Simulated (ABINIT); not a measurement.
# Band structure of GaAs

GaAs, cubic, space group F4̄3m (No. 216); a = 5.654 Å. The bands below were computed with LDA in ABINIT (a plane-wave cutoff of 1225 eV). Dots are the computed points. Zero is the top of the valence band.

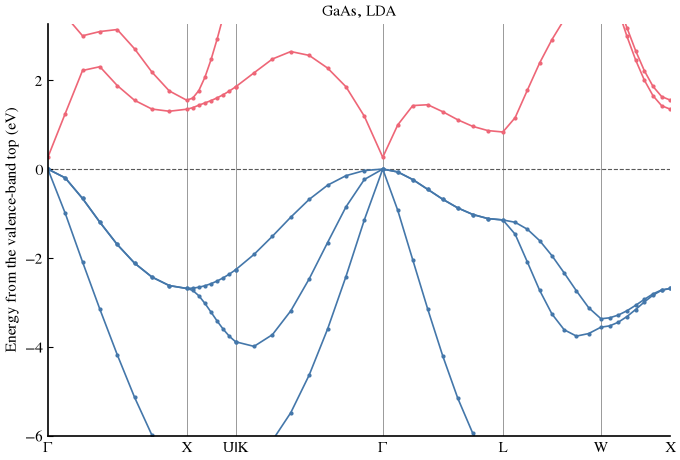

Both band edges lie at Γ on this path. The smallest gap on the path, 0.27 eV, is a vertical one to within 0.01 eV. Gaps from LDA tend to fall short of measured ones, often by a third or more. The run leaves out spin–orbit coupling, which splits some of these bands by up to a few tenths of an eV.

| point | highest filled (eV) | lowest empty (eV) | difference (eV) |
| --- | --- | --- | --- |
| Γ | 0.00 | 0.27 | 0.27 |
| X | −2.69 | 1.35 | 4.03 |
| U | −2.27 | 1.85 | 4.12 |
| K | −2.27 | 1.85 | 4.12 |
| L | −1.15 | 0.83 | 1.98 |
| W | −3.37 | 4.53 | 7.90 |

Some of these levels lie outside the frame of the plot.

Measured cost of this study's runs, whether or not they are used above (ABINIT, LDA, GaAs, 2 atoms, cutoff 45 Ha), all on 4 MPI ranks of Arm Neoverse V2, shared host:

| run | k-mesh | wall time |
| --- | --- | --- |
| SCF | 6×6×6 | 21 s |
| bands | – | 24 s |

Each time is that of one step. Some steps read the files of earlier runs, which need not all be listed here.
